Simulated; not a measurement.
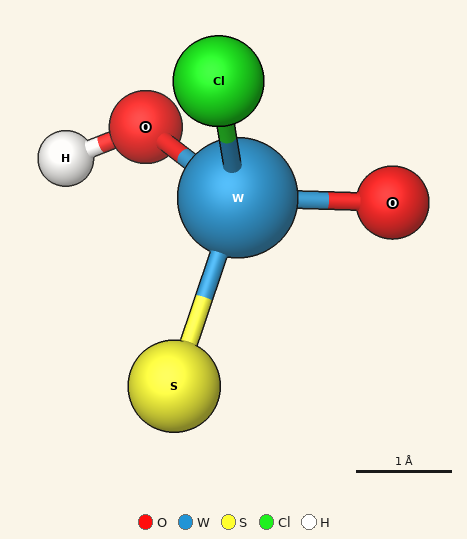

Fig. 1: The starting structure (ball-and-stick view, seen at a tilt). Sticks mark near contacts. Bond lengths as drawn: Cl–W 2.26 Å, H–O 0.96 Å, O–W 1.69 to 1.87 Å and S–W 2.13 Å.

# Run report: WHSClO$_{2}$, molecular dynamics (part 1 of 2)

The run: molecular dynamics of WHSClO$_{2}$, SMILES [O]=[W]([OH])(=[S])[Cl]. Method and program: RKS BLYP/def2-SVP.

The geometry comes from this level: PBE0-D4/def2-TZVP.

### The input
```yaml
crystal:
  periodic: [false, false, false]
  atoms:
    - {symbol: O, position_ang: [-1.042897, -1.687038, -0.138138]}
    - {symbol: W, position_ang: [-0.069710, -0.309287, -0.274955]}
    - {symbol: O, position_ang: [-0.513535, 0.850387, 1.117513]}
    - {symbol: S, position_ang: [1.968443, -0.893127, -0.113147]}
    - {symbol: Cl, position_ang: [-0.420347, 0.642008, -2.293026]}
    - {symbol: H, position_ang: [0.120045, 1.332956, 1.655653]}
basis:
  gaussian: {orbitals: def2-SVP}
hamiltonian: {xc: {name: BLYP}}
md: {timestep: 0.5 fs, n_steps: 30, ensemble: nvt_nose_hoover, temperature: 1500, initial_velocities: maxwell_boltzmann, seed: 969}
```

Run on 4 threads of Intel Xeon, 15 GiB of memory available, shared host.

Launched with:
```bash
dft run in.yaml --threads 4 --pin off --events-out ev --progress --plain --max-ram 10444MiB
```

### Output
```
Functional definition: BLYP
  name "BLYP"
  cite "Becke, Phys. Rev. A 38, 3098 (1988) doi:10.1103/PhysRevA.38.3098"
  cite "Lee, Yang & Parr, Phys. Rev. B 37, 785 (1988) doi:10.1103/PhysRevB.37.785"
  parameter beta = 0.0042
  parameter a = 0.04918
  parameter b = 0.132
  parameter c = 0.2533
  parameter d = 0.349
  exchange = b88_x(beta = beta)
  correlation = lyp_c(a = a, b = b, c = c, d = d)
1051 factors; their error is unknown
mean field evaluation 1: about -29273.5861 eV, gradient 9.1e1 eV
mean field evaluation 2: about -28980.9712 eV, gradient 3.1e2 eV
mean field evaluation 4: about -29284.1620 eV, gradient 3.8e1 eV
mean field evaluation 8: about -29288.5471 eV, gradient 3.8e0 eV
mean field evaluation 16: about -29288.5133 eV, gradient 1.4e-2 eV
mean field -29288.51334617 eV, -1076.3330130043 hartree, gradient 1.9e-5 eV, S^2 0.000000; 0 other end points of the search recorded, 0 dependent functions left out
the calculation of the forces begins
reference -29288.51373014 eV, -1076.3330271151 hartree; 32, 32 occupied and 69, 69 virtual orbitals, 1051 factors
md step     0: t =     0.00 fs  T =  1500.0 K  F+E_penalty+E_count = -29288.51334617 eV  E_kin = 0.775560 eV  conserved = -29287.73778618 eV  (32 SCF iters)
these checks for a lower state are left out or cut short: starts, cluster_reference, orbital_swaps, neighbouring_geometries, increment
1051 factors; their error is unknown
mean field -29288.49208385 eV, -1076.3322316285 hartree, gradient 1.3e-5 eV, S^2 0.000000; 0 other end points of the search recorded, 0 dependent functions left out
the calculation of the forces begins
reference -29288.49246783 eV, -1076.3322457395 hartree; 32, 32 occupied and 69, 69 virtual orbitals, 1051 factors
md step     1: t =     0.50 fs  T =  1460.7 K  F+E_penalty+E_count = -29288.49208385 eV  E_kin = 0.755218 eV  conserved = -29287.73686554 eV  (33 SCF iters)
[... from here on the SCF iterations and repeated set-up lines of each step are left out, up to the last step ...]
md step     2: t =     1.00 fs  T =  1383.4 K  F+E_penalty+E_count = -29288.44990007 eV  E_kin = 0.715290 eV  conserved = -29287.73461169 eV  (33 SCF iters)
md step     3: t =     1.50 fs  T =  1333.5 K  F+E_penalty+E_count = -29288.42213402 eV  E_kin = 0.689489 eV  conserved = -29287.73264984 eV  (33 SCF iters)
md step     4: t =     2.00 fs  T =  1364.0 K  F+E_penalty+E_count = -29288.43810700 eV  E_kin = 0.705249 eV  conserved = -29287.73287083 eV  (33 SCF iters)
md step     5: t =     2.50 fs  T =  1468.9 K  F+E_penalty+E_count = -29288.49453270 eV  E_kin = 0.759502 eV  conserved = -29287.73505443 eV  (33 SCF iters)
md step     6: t =     3.00 fs  T =  1588.7 K  F+E_penalty+E_count = -29288.55854864 eV  E_kin = 0.821411 eV  conserved = -29287.73717388 eV  (33 SCF iters)
md step     7: t =     3.50 fs  T =  1660.6 K  F+E_penalty+E_count = -29288.59641025 eV  E_kin = 0.858608 eV  conserved = -29287.73784921 eV  (33 SCF iters)
md step     8: t =     4.00 fs  T =  1658.7 K  F+E_penalty+E_count = -29288.59479654 eV  E_kin = 0.857637 eV  conserved = -29287.73721288 eV  (33 SCF iters)
md step     9: t =     4.50 fs  T =  1595.2 K  F+E_penalty+E_count = -29288.56073950 eV  E_kin = 0.824766 eV  conserved = -29287.73602963 eV  (33 SCF iters)
md step    10: t =     5.00 fs  T =  1501.1 K  F+E_penalty+E_count = -29288.51096850 eV  E_kin = 0.776125 eV  conserved = -29287.73489963 eV  (33 SCF iters)
md step    11: t =     5.50 fs  T =  1409.0 K  F+E_penalty+E_count = -29288.46253288 eV  E_kin = 0.728497 eV  conserved = -29287.73409231 eV  (33 SCF iters)
md step    12: t =     6.00 fs  T =  1343.1 K  F+E_penalty+E_count = -29288.42805930 eV  E_kin = 0.694446 eV  conserved = -29287.73367189 eV  (35 SCF iters)
md step    13: t =     6.50 fs  T =  1316.5 K  F+E_penalty+E_count = -29288.41425661 eV  E_kin = 0.680686 eV  conserved = -29287.73363380 eV  (33 SCF iters)
md step    14: t =     7.00 fs  T =  1330.3 K  F+E_penalty+E_count = -29288.42172317 eV  E_kin = 0.687822 eV  conserved = -29287.73397389 eV  (33 SCF iters)
md step    15: t =     7.50 fs  T =  1373.9 K  F+E_penalty+E_count = -29288.44498562 eV  E_kin = 0.710377 eV  conserved = -29287.73469545 eV  (33 SCF iters)
md step    16: t =     8.00 fs  T =  1425.5 K  F+E_penalty+E_count = -29288.47268553 eV  E_kin = 0.737042 eV  conserved = -29287.73574746 eV  (33 SCF iters)
md step    17: t =     8.50 fs  T =  1454.5 K  F+E_penalty+E_count = -29288.48882544 eV  E_kin = 0.752047 eV  conserved = -29287.73690137 eV  (33 SCF iters)
md step    18: t =     9.00 fs  T =  1430.0 K  F+E_penalty+E_count = -29288.47685990 eV  E_kin = 0.739381 eV  conserved = -29287.73762295 eV  (33 SCF iters)
md step    19: t =     9.50 fs  T =  1336.8 K  F+E_penalty+E_count = -29288.42817777 eV  E_kin = 0.691177 eV  conserved = -29287.73716631 eV  (34 SCF iters)
md step    20: t =    10.00 fs  T =  1194.6 K  F+E_penalty+E_count = -29288.35270916 eV  E_kin = 0.617648 eV  conserved = -29287.73525077 eV  (33 SCF iters)
md step    21: t =    10.50 fs  T =  1061.1 K  F+E_penalty+E_count = -29288.28137405 eV  E_kin = 0.548612 eV  conserved = -29287.73297864 eV  (33 SCF iters)
md step    22: t =    11.00 fs  T =   998.9 K  F+E_penalty+E_count = -29288.24859133 eV  E_kin = 0.516486 eV  conserved = -29287.73235414 eV  (34 SCF iters)
md step    23: t =    11.50 fs  T =  1024.9 K  F+E_penalty+E_count = -29288.26362647 eV  E_kin = 0.529925 eV  conserved = -29287.73398995 eV  (34 SCF iters)
md step    24: t =    12.00 fs  T =  1095.0 K  F+E_penalty+E_count = -29288.30209224 eV  E_kin = 0.566149 eV  conserved = -29287.73628260 eV  (34 SCF iters)
md step    25: t =    12.50 fs  T =  1143.6 K  F+E_penalty+E_count = -29288.32838116 eV  E_kin = 0.591310 eV  conserved = -29287.73747278 eV  (33 SCF iters)
md step    26: t =    13.00 fs  T =  1131.4 K  F+E_penalty+E_count = -29288.32174634 eV  E_kin = 0.584989 eV  conserved = -29287.73722898 eV  (33 SCF iters)
md step    27: t =    13.50 fs  T =  1058.6 K  F+E_penalty+E_count = -29288.28300437 eV  E_kin = 0.547362 eV  conserved = -29287.73618801 eV  (33 SCF iters)
md step    28: t =    14.00 fs  T =   951.3 K  F+E_penalty+E_count = -29288.22626014 eV  E_kin = 0.491853 eV  conserved = -29287.73502841 eV  (33 SCF iters)
md step    29: t =    14.50 fs  T =   841.8 K  F+E_penalty+E_count = -29288.16868629 eV  E_kin = 0.435266 eV  conserved = -29287.73411774 eV  (33 SCF iters)
these checks for a lower state are left out or cut short: starts, cluster_reference, orbital_swaps, neighbouring_geometries, increment
1051 factors; their error is unknown
mean field evaluation 256: about -29288.1244 eV, gradient 1.9e-5 eV
mean field -29288.12436976 eV, -1076.3187183848 hartree, gradient 1.9e-5 eV, S^2 0.000000; 0 other end points of the search recorded, 0 dependent functions left out
the calculation of the forces begins
reference -29288.12475918 eV, -1076.3187326958 hartree; 32, 32 occupied and 69, 69 virtual orbitals, 1051 factors
1051 factors; their error is unknown
mean field -29288.12436976 eV, -1076.3187183848 hartree, gradient 1.8e-5 eV, S^2 0.000000; 1 other end points of the search recorded, 0 dependent functions left out
the calculation of the forces begins
reference -29288.12475918 eV, -1076.3187326958 hartree; 32, 32 occupied and 69, 69 virtual orbitals, 1051 factors
md step    30: t =    15.00 fs  T =   757.3 K  F+E_penalty+E_count = -29288.12436976 eV  E_kin = 0.391571 eV  conserved = -29287.73357345 eV  (35 SCF iters)
```

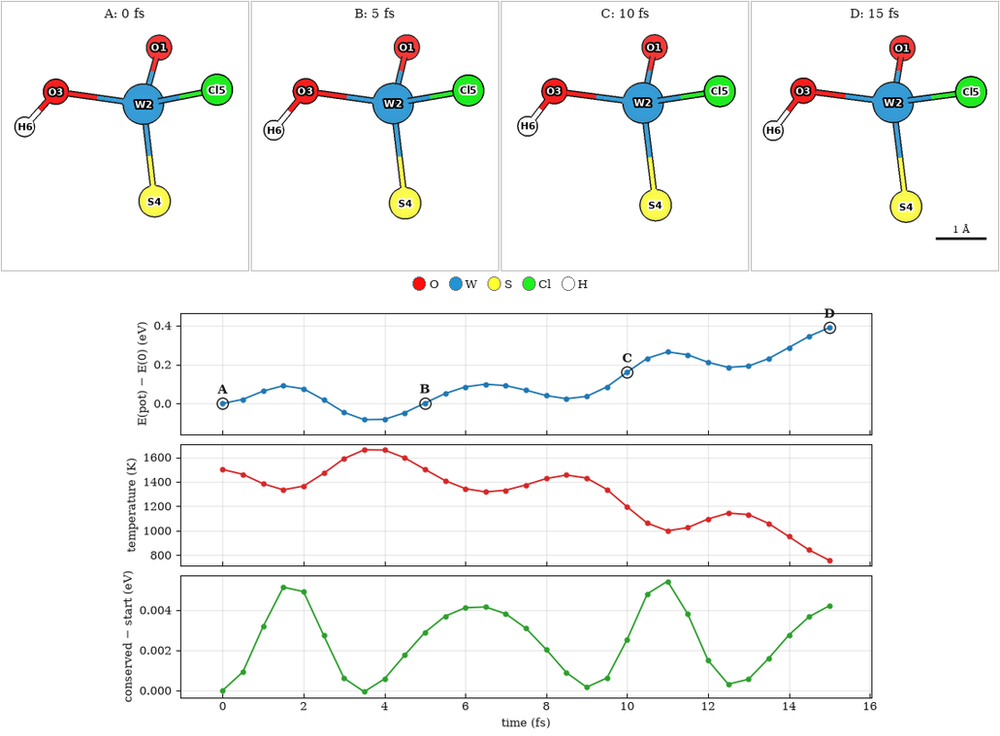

Fig. 2: Frames of the molecular dynamics (ball-and-stick, seen at a tilt) above the curves, on which the letters mark them. The trajectory kept here has 31 frames over 15 fs. The temperature starts at 1500 K, ranges from 757 to 1661 K and averages 1142 K over the second half. The potential energy ends 0.389 eV above its first value. The conserved quantity stays within 0.0055 eV. After an unweighted best fit of the last frame on the first, the root-mean-square displacement is 0.13 Å.

```
Total energy: -29288.12475918 eV, -1076.3187326958 hartree
Atom 0 at    -1.017049    -1.810513     0.058957 Å, force     1.202643     2.518062    -0.896629 eV/Å
Atom 1 at    -0.099782    -0.309584    -0.273156 Å, force     1.062936    -2.716261     0.284053 eV/Å
Atom 2 at    -0.529775     0.836925     1.177930 Å, force     2.071060     1.802833     1.005889 eV/Å
Atom 3 at     2.087152    -0.931420    -0.121033 Å, force    -2.305376     0.833183    -0.160811 eV/Å
Atom 4 at    -0.377898     0.735562    -2.410650 Å, force    -0.049533    -0.608904     1.032242 eV/Å
Atom 5 at     0.183627     1.488346     1.627788 Å, force    -1.981730    -1.828913    -1.264745 eV/Å
Dipole moment:     0.105207     0.627382     0.256765 e Å
```

### Trajectory as extended XYZ (Å, eV, eV/Å), 31 frames, from step=0 to step=30
```
6
Properties=species:S:1:pos:R:3:forces:R:3 step=0 time_fs=0.0 energy=-29288.51335 temperature=1500.0
O    -1.0429   -1.6870   -0.1381   -1.1805  -1.7778   0.1915
W    -0.0697   -0.3093   -0.2750    0.1949   1.0813  -0.3744
O    -0.5135    0.8504    1.1175   -0.7055   0.2609   0.4163
S     1.9684   -0.8931   -0.1131    1.3452  -0.4297   0.1297
Cl   -0.4203    0.6420   -2.2930   -0.1432   0.3943  -0.8930
H     0.1200    1.3330    1.6557    0.4890   0.4709   0.5299
6
Properties=species:S:1:pos:R:3:forces:R:3 step=1 time_fs=0.5 energy=-29288.49208 temperature=1460.7
O    -1.0423   -1.6921   -0.1311   -1.0425  -1.5601   0.1606
W    -0.0708   -0.3091   -0.2748    0.2196   0.8306  -0.4167
O    -0.5128    0.8495    1.1190   -1.6606  -0.5004  -0.4254
S     1.9727   -0.8946   -0.1134    1.1562  -0.3597   0.1187
Cl   -0.4188    0.6451   -2.2968   -0.1370   0.3503  -0.8085
H     0.1063    1.3224    1.6371    1.4643   1.2393   1.3713
6
Properties=species:S:1:pos:R:3:forces:R:3 step=2 time_fs=1.0 energy=-29288.44990 temperature=1383.4
O    -1.0419   -1.6974   -0.1240   -0.8983  -1.3312   0.1267
W    -0.0719   -0.3088   -0.2747    0.2388   0.5701  -0.4525
O    -0.5123    0.8485    1.1204   -2.5269  -1.1938  -1.1636
S     1.9771   -0.8960   -0.1137    0.9696  -0.2911   0.1071
Cl   -0.4173    0.6483   -2.3007   -0.1309   0.3071  -0.7248
H     0.0960    1.3149    1.6219    2.3477   1.9389   2.1070
6
Properties=species:S:1:pos:R:3:forces:R:3 step=3 time_fs=1.5 energy=-29288.42213 temperature=1333.5
O    -1.0417   -1.7028   -0.1169   -0.7507  -1.0947   0.0901
W    -0.0729   -0.3086   -0.2746    0.2562   0.3025  -0.4827
O    -0.5121    0.8474    1.1217   -3.0360  -1.6067  -1.5762
S     1.9815   -0.8975   -0.1139    0.7874  -0.2245   0.0948
Cl   -0.4158    0.6514   -2.3046   -0.1252   0.2651  -0.6426
H     0.0913    1.3120    1.6117    2.8682   2.3583   2.5167
6
Properties=species:S:1:pos:R:3:forces:R:3 step=4 time_fs=2.0 energy=-29288.43811 temperature=1364.0
O    -1.0415   -1.7085   -0.1097   -0.6021  -0.8540   0.0510
W    -0.0740   -0.3083   -0.2744    0.2746   0.0307  -0.5081
O    -0.5125    0.8460    1.1227   -2.9892  -1.5787  -1.5140
S     1.9860   -0.8990   -0.1142    0.6109  -0.1606   0.0815
Cl   -0.4144    0.6546   -2.3086   -0.1200   0.2246  -0.5625
H     0.0935    1.3147    1.6075    2.8260   2.3380   2.4520
6
Properties=species:S:1:pos:R:3:forces:R:3 step=5 time_fs=2.5 energy=-29288.49453 temperature=1468.9
O    -1.0414   -1.7142   -0.1026   -0.4545  -0.6119   0.0099
W    -0.0751   -0.3081   -0.2743    0.2951  -0.2418  -0.5287
O    -0.5133    0.8443    1.1235   -2.4021  -1.1161  -1.0103
S     1.9905   -0.9006   -0.1144    0.4404  -0.0996   0.0676
Cl   -0.4129    0.6578   -2.3126   -0.1153   0.1857  -0.4845
H     0.1025    1.3231    1.6092    2.2364   1.8836   1.9461
6
Properties=species:S:1:pos:R:3:forces:R:3 step=6 time_fs=3.0 energy=-29288.55855 temperature=1588.7
O    -1.0415   -1.7201   -0.0955   -0.3090  -0.3706  -0.0330
W    -0.0761   -0.3078   -0.2742    0.3176  -0.5111  -0.5440
O    -0.5144    0.8425    1.1241   -1.4915  -0.3861  -0.2565
S     1.9951   -0.9021   -0.1146    0.2757  -0.0413   0.0531
Cl   -0.4114    0.6610   -2.3166   -0.1110   0.1482  -0.4084
H     0.1168    1.3359    1.6156    1.3180   1.1609   1.1889
6
Properties=species:S:1:pos:R:3:forces:R:3 step=7 time_fs=3.5 energy=-29288.59641 temperature=1660.6
O    -1.0415   -1.7260   -0.0883   -0.1665  -0.1318  -0.0773
W    -0.0772   -0.3076   -0.2741    0.3411  -0.7736  -0.5531
O    -0.5158    0.8407    1.1247   -0.5212   0.4014   0.5284
S     1.9997   -0.9036   -0.1149    0.1163   0.0144   0.0384
Cl   -0.4100    0.6642   -2.3206   -0.1070   0.1116  -0.3338
H     0.1343    1.3515    1.6248    0.3371   0.3779   0.3975
```

The run behind this (6 atoms in its input) took 23 s of wall time on 4 threads of Intel Xeon Platinum 8488C. The machine was shared, and the program was a development build.
